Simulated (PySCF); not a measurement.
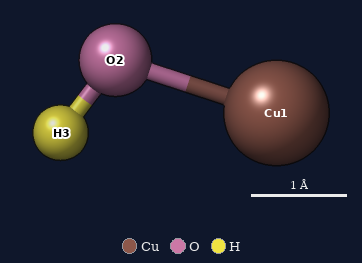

*The structure as given in the input (ball-and-stick view, seen on its broad side; atoms are numbered from 1 in the order of the input). Sticks mark near contacts.*

Bond lengths as drawn: Cu–O 1.78 Å and H–O 0.96 Å.

## Run report: CuHO, energy and gradient calculation

CuHO, SMILES [Cu]O, computed with B3LYP/pcseg-1, RKS (PySCF 2.14.0).

The geometry comes from this level: PBE0-D4/def2-TZVP. Figures and captions count atoms from 1; the log counts them from 0 in places.

What the program printed:
```
PySCF version 2.14.0

[INPUT] num. atoms = 3
[INPUT] num. electrons = 38
[INPUT] charge = 0
[INPUT] spin (= nelec alpha-beta = 2S) = 0
[INPUT] symmetry False subgroup None
[INPUT] Mole.unit = angstrom
[INPUT] Symbol           X                Y                Z      unit          X                Y                Z       unit  Magmom
[INPUT]  1 Cu    -1.152790000000   0.285260000000  -0.596950000000 AA   -2.178457379137   0.539063274293  -1.128072010059 Bohr   0.0
[INPUT]  2 O      0.412870000000   0.307820000000   0.260030000000 AA    0.780211225049   0.581695495664   0.491385484171 Bohr   0.0
[INPUT]  3 H      0.739920000000  -0.593080000000   0.336920000000 AA    1.398246154088  -1.120758769957   0.636686525888 Bohr   0.0

nuclear repulsion = 79.8942252942356
number of shells = 9
number of NR pGTOs = 113
number of NR cGTOs = 50
basis = pcseg-1
ecp = {}

******** <class 'pyscf.dft.rks.RKS'> ********
method = RKS
initial guess = minao
damping factor = 0
level_shift factor = 0
DIIS = <class 'pyscf.scf.diis.CDIIS'>
diis_start_cycle = 1
diis_space = 8
diis_damp = 0
SCF conv_tol = 1e-10
SCF conv_tol_grad = None
SCF max_cycles = 50
direct_scf = True
direct_scf_tol = 1e-13
XC library pyscf.dft.libxc version 7.0.0
    S. Lehtola, C. Steigemann, M. J.T. Oliveira, and M. A.L. Marques.,  SoftwareX 7, 1–5 (2018)
XC functionals = b3lyp
    P. J. Stephens, F. J. Devlin, C. F. Chabalowski, and M. J. Frisch.,  J. Phys. Chem. 98, 11623 (1994)
radial grids:
    Treutler-Ahlrichs [JCP 102, 346 (1995); DOI:10.1063/1.469408] (M4) radial grids

becke partition: Becke, JCP 88, 2547 (1988); DOI:10.1063/1.454033
pruning grids: <function nwchem_prune>
grids dens level: 5
symmetrized grids: False
atomic radii adjust function: <function treutler_atomic_radii_adjust>
small_rho_cutoff = 0
Set gradient conv threshold to 1e-05
Initial guess from minao.
tot grids = 111256
init E= -1715.73576925822
  HOMO = -0.0624778836602582  LUMO = -0.0343574369720407  gap/eV = 0.76520
cycle= 1 E= -1714.45576301934  delta_E= 1.28  |g|= 3.31  |ddm|= 2.55
  HOMO = -0.206655790702282  LUMO = -0.204281519273551  gap/eV = 0.06461
cycle= 2 E= -1708.83729165965  delta_E= 5.62  |g|= 4.47  |ddm|= 6.18
  HOMO = -0.315956028684461  LUMO = -0.174471072193676  gap/eV = 3.85000
cycle= 3 E= -1715.29042837912  delta_E= -6.45  |g|= 2.11  |ddm|= 5.48
  HOMO = -0.162992233757756  LUMO = -0.0688397353953372  gap/eV = 2.56202
cycle= 4 E= -1716.06557848956  delta_E= -0.775  |g|= 0.765  |ddm|=  1.6
  HOMO = -0.21088893729063  LUMO = -0.102672545962284  gap/eV = 2.94472
cycle= 5 E= -1716.17641761341  delta_E= -0.111  |g|= 0.142  |ddm|= 0.727
  HOMO = -0.225581851045403  LUMO = -0.0937228290790291  gap/eV = 3.58807
cycle= 6 E= -1716.18001589181  delta_E= -0.0036  |g|= 0.0251  |ddm|= 0.142
  HOMO = -0.227035730448812  LUMO = -0.0956180563035671  gap/eV = 3.57606
cycle= 7 E= -1716.18011448058  delta_E= -9.86e-05  |g|= 0.015  |ddm|= 0.0298
  HOMO = -0.225906799542837  LUMO = -0.0953756521932556  gap/eV = 3.55193
cycle= 8 E= -1716.18013917961  delta_E= -2.47e-05  |g|= 0.00792  |ddm|= 0.00641
  HOMO = -0.225084758767452  LUMO = -0.0948838289046918  gap/eV = 3.54295
cycle= 9 E= -1716.18014905065  delta_E= -9.87e-06  |g|= 0.00146  |ddm|= 0.00609
  HOMO = -0.225028812665998  LUMO = -0.0947653654264489  gap/eV = 3.54465
cycle= 10 E= -1716.18014948889  delta_E= -4.38e-07  |g|= 0.000161  |ddm|= 0.00184
  HOMO = -0.22502425562958  LUMO = -0.0947735422262781  gap/eV = 3.54430
cycle= 11 E= -1716.18014949575  delta_E= -6.85e-09  |g|= 2.31e-05  |ddm|= 0.000232
  HOMO = -0.225025884414127  LUMO = -0.0947748707701059  gap/eV = 3.54431
cycle= 12 E= -1716.18014949605  delta_E= -3.01e-10  |g|= 5.07e-06  |ddm|= 5.95e-05
  HOMO = -0.225025459547985  LUMO = -0.0947746915974435  gap/eV = 3.54430
cycle= 13 E= -1716.18014949609  delta_E= -4.25e-11  |g|= 1.25e-06  |ddm|= 2.66e-05
  HOMO = -0.225025626194665  LUMO = -0.0947747788939566  gap/eV = 3.54431
```

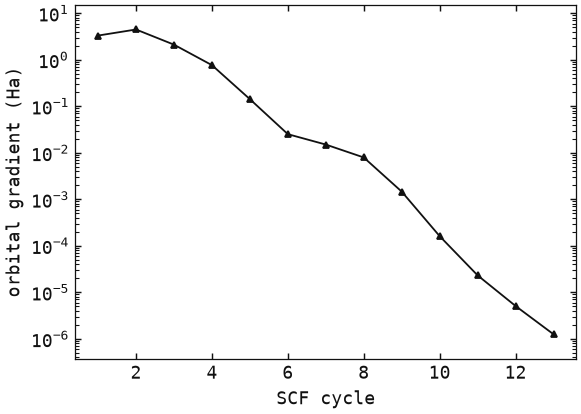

*Convergence of the self-consistent field: orbital gradient against the SCF cycle.*

The residual falls almost steadily, with no more than small rises.

```
Extra cycle  E= -1716.1801494961  delta_E= -2.05e-12  |g|= 6.05e-07  |ddm|= 5.4e-06
converged SCF energy = -1716.1801494961
Final energy -1716.1801494960953

******** <class 'pyscf.grad.rks.Gradients'> for <class 'pyscf.dft.rks.RKS'> ********
unit = Eh/Bohr
grid_response = False
--------------- RKS gradients ---------------
         x                y                z
0 Cu     0.0046066731     0.0001631698     0.0025329072
1 O    -0.0016431788    -0.0087937355    -0.0018951568
2 H    -0.0029647835     0.0086295353    -0.0006448107
----------------------------------------------
**** SCF Summaries ****
Total Energy =                       -1716.180149496095282
Nuclear Repulsion Energy =              79.894225294235639
One-electron Energy =                -2552.274646471765664
Two-electron Energy =                  756.200271681434742
Two-electron Coulomb Energy =          832.475048042290155
DFT Exchange-Correlation Energy =      -76.274776360855356
HOMO-LUMO gap [eV] =                     3.544306085331641
**** MO energy ****
MO #1   energy= -322.863705805501  occ= 2
MO #2   energy= -38.7086958511743  occ= 2
MO #3   energy= -33.9354969962462  occ= 2
MO #4   energy= -33.9337203971885  occ= 2
MO #5   energy= -33.9330357606608  occ= 2
MO #6   energy= -19.0636199182486  occ= 2
MO #7   energy= -4.26783216408031  occ= 2
MO #8   energy= -2.78603939905381  occ= 2
MO #9   energy= -2.77599800772518  occ= 2
MO #10  energy= -2.77454248193148  occ= 2
MO #11  energy= -0.910304114083773 occ= 2
MO #12  energy= -0.42036223029871  occ= 2
MO #13  energy= -0.31823057336963  occ= 2
MO #14  energy= -0.304852739531841 occ= 2
MO #15  energy= -0.271902952690264 occ= 2
MO #16  energy= -0.271836179384898 occ= 2
MO #17  energy= -0.267072830288328 occ= 2
MO #18  energy= -0.231886442425819 occ= 2
MO #19  energy= -0.225025626194665 occ= 2
MO #20  energy= -0.0947747788939566 occ= 0
MO #21  energy= 0.0875701854785129 occ= 0
MO #22  energy= 0.129532346619924  occ= 0
MO #23  energy= 0.13673505820293   occ= 0
MO #24  energy= 0.172207606682504  occ= 0
MO #25  energy= 0.335424368355925  occ= 0
MO #26  energy= 0.622638977868955  occ= 0
MO #27  energy= 0.774448756117494  occ= 0
MO #28  energy= 0.774990857172991  occ= 0
MO #29  energy= 0.781089566017717  occ= 0
MO #30  energy= 0.78643847064863   occ= 0
MO #31  energy= 0.914877901810112  occ= 0
MO #32  energy= 0.950597147142107  occ= 0
MO #33  energy= 1.05684064305933   occ= 0
MO #34  energy= 1.10187224706046   occ= 0
MO #35  energy= 1.62762225366583   occ= 0
MO #36  energy= 1.73615041054771   occ= 0
MO #37  energy= 1.90013233023019   occ= 0
MO #38  energy= 2.37488268849603   occ= 0
MO #39  energy= 2.4591457855325    occ= 0
MO #40  energy= 2.60328630654417   occ= 0
MO #41  energy= 2.79284936990697   occ= 0
MO #42  energy= 2.81971579682701   occ= 0
MO #43  energy= 3.56018767654245   occ= 0
MO #44  energy= 5.24643783474078   occ= 0
MO #45  energy= 5.24643912926956   occ= 0
MO #46  energy= 5.25021740569737   occ= 0
MO #47  energy= 5.25299529136398   occ= 0
MO #48  energy= 5.25489829682431   occ= 0
MO #49  energy= 5.25491535068787   occ= 0
MO #50  energy= 5.32795163638346   occ= 0
 ** Mulliken pop on meta-lowdin orthogonal AOs  **
 ** Mulliken pop  **
pop of  0 Cu 1s           2.00000
pop of  0 Cu 2s           1.99998
pop of  0 Cu 3s           1.99970
pop of  0 Cu 4s           0.65018
pop of  0 Cu 5s           0.00800
pop of  0 Cu 2px          2.00000
pop of  0 Cu 2py          2.00000
pop of  0 Cu 2pz          2.00000
pop of  0 Cu 3px          1.99984
pop of  0 Cu 3py          1.99989
pop of  0 Cu 3pz          1.99988
pop of  0 Cu 4px          0.01015
pop of  0 Cu 4py          0.01234
pop of  0 Cu 4pz          0.02366
pop of  0 Cu 3dxy         1.99431
pop of  0 Cu 3dyz         1.99736
pop of  0 Cu 3dz^2        1.99032
pop of  0 Cu 3dxz         1.88145
pop of  0 Cu 3dx2-y2      1.89688
pop of  0 Cu 4dxy         0.00150
pop of  0 Cu 4dyz         0.00122
pop of  0 Cu 4dz^2        0.00128
pop of  0 Cu 4dxz         0.00136
pop of  0 Cu 4dx2-y2      0.00144
pop of  0 Cu 4f-3         0.00002
pop of  0 Cu 4f-2         0.00002
pop of  0 Cu 4f-1         0.00001
pop of  0 Cu 4f+0         0.00002
pop of  0 Cu 4f+1         0.00003
pop of  0 Cu 4f+2         0.00003
pop of  0 Cu 4f+3         0.00003
pop of  1 O 1s            1.99995
pop of  1 O 2s            1.75768
pop of  1 O 3s            0.00479
pop of  1 O 2px           1.63637
pop of  1 O 2py           1.52629
pop of  1 O 2pz           1.87563
pop of  1 O 3px           0.00619
pop of  1 O 3py           0.00425
pop of  1 O 3pz           0.00877
pop of  1 O 3dxy          0.00143
pop of  1 O 3dyz          0.00095
pop of  1 O 3dz^2         0.00132
pop of  1 O 3dxz          0.00059
pop of  1 O 3dx2-y2       0.00278
pop of  2 H 1s            0.68489
pop of  2 H 2s            0.01252
pop of  2 H 2px           0.00146
pop of  2 H 2py           0.00157
pop of  2 H 2pz           0.00168
 ** Mulliken atomic charges  **
charge of    0Cu =      0.52913
charge of    1O =     -0.82700
charge of    2H =      0.29787
Dipole moment(X, Y, Z, Debye): -3.06104, -1.21609, -1.80765
```

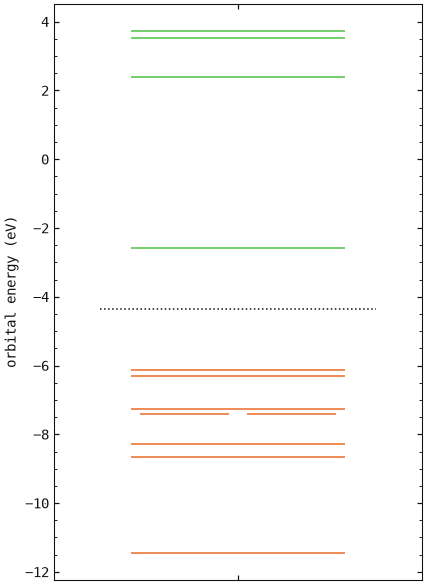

*Orbital energies near the frontier; the dotted line parts filled from empty levels, and levels within 0.02 eV of each other stand side by side.*

Highest filled −6.12 eV, lowest empty −2.58 eV, 3.54 eV apart.

This output came from the following input.

Input file (calc.py):
```python
from pyscf import gto, dft

mol = gto.M(
    atom='''
Cu    -1.152790     0.285260    -0.596950
O      0.412870     0.307820     0.260030
H      0.739920    -0.593080     0.336920
''',
    max_memory=1860,
    spin=0,
    charge=0,
    basis='pcseg-1',
    verbose=4,
)

mf = dft.RKS(mol)
mf.xc = 'b3lyp'
mf.conv_tol = 1e-10
mf.grids.level = 5
mf.kernel()
if not mf.converged:
    mf = mf.newton().run(mf.mo_coeff, mf.mo_occ)

e_tot = mf.e_tot
print('Final energy', e_tot)
grad = mf.nuc_grad_method().kernel()
mf.analyze()
```

Launch command:
```bash
OMP_NUM_THREADS=1 python calc.py
```

Results in brief:

```tsv
quantity	value
outcome	converged
total energy	−1716.180149 hartree
basis functions	50
largest force	0.470 eV/Å
HOMO	−6.12 eV
LUMO	−2.58 eV
dipole moment	3.76 D
hardware	1 thread of Arm Neoverse V2, 24 GiB of memory available, shared host
wall time	7.5 s
peak memory	0.51 GiB
```
